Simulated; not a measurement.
# From density of states to photoemission: 1T-TaS₂ monolayer

1T-TaS₂ monolayer, a = 3.350 Å in the plane. Computed with PBEsol (a plane-wave cutoff of 420 eV and 12 × 12 × 1 k-points). Each shell's density of states is weighted with its atomic cross section and its angular factor (linearly polarised light, analyser at 0°) and broadened (Gaussian of 0.45 eV, Lorentzian of 0.2 eV). Atoms further below the surface count less.

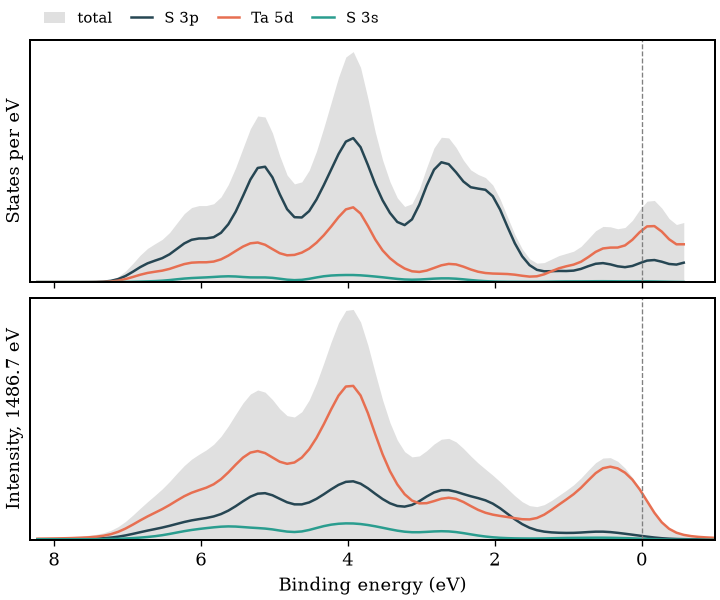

Of the filled states in the plot 65 % are S 3p, but they give 28 % of the intensity that these states yield at 1486.7 eV, since their cross section per electron is small. In the plot the spectrum peaks at 0.4 eV (Ta 5d, 87 %), 2.6 eV (S 3p, 49 %), 3.9 eV (Ta 5d, 67 %) and 5.2 eV (Ta 5d, 59 %). Another strong line lies outside the plot: S 3s at 13.1 eV.

Kohn–Sham levels stand in for ionisation energies here, which is an approximation. Spin–orbit coupling is left out; with Ta it would split and shift some states. The real material distorts into a charge-density wave below some temperature, which this small cell can't hold.

The run (SCF, states at listed k-points and DOS, PBEsol, spin-polarised, TaS2, 3 atoms, k-mesh 12×12×1, cutoff 420 eV) took 5.6 s on 4 threads of Arm Neoverse V2, shared host.
